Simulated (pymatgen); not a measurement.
# EuGa₄: X-ray powder diffraction

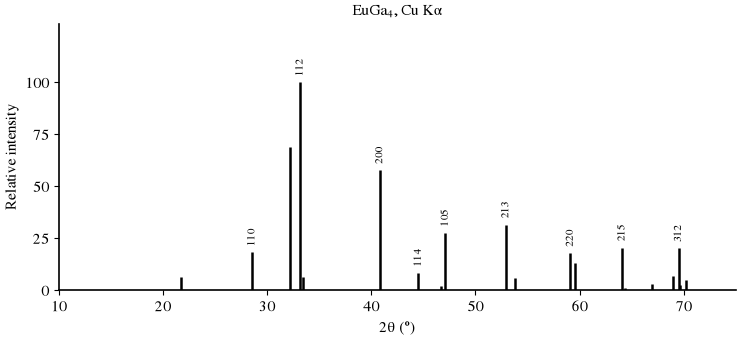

EuGa₄, tetragonal, space group I4/mmm (No. 139), a = 4.420 Å and c = 10.720 Å. This is a computed pattern, not a measured one: kinematic X-ray intensities for Cu Kα radiation (1.5418 Å) from 10° to 75°, with B factors of 0.5 to 0.7 Å² and neutral spherical atoms. Lines under 0.5 % of the strongest are left out.

The strongest line is (112) at 2θ = 33.18°, which by Bragg's law belongs to a spacing of 2.700 Å. The next strongest, (103) at 32.21°, reaches 69 % of it. For every line h + k + l is even: the cell is body-centred, and the other reflections cancel. Towards low angles the pattern ends with (101) at 21.75°, from planes 4.086 Å apart.

The nine strongest lines:

```
2θ (°)  d (Å)  hkl  planes  relative intensity
 28.56  3.125  110       4                  18
 32.21  2.779  103       8                  69
 33.18  2.700  112       8                 100
 40.83  2.210  200       4                  58
 47.11  1.929  105       8                  28
 52.94  1.730  213      16                  31
 59.12  1.563  220       4                  18
 64.07  1.453  215      16                  20
 69.50  1.353  312      16                  20
```

Cost of the run (pymatgen, X-ray powder pattern, EuGa4): 2 s of wall time on 1 thread of Intel Xeon 6975P-C (Granite Rapids), shared host.
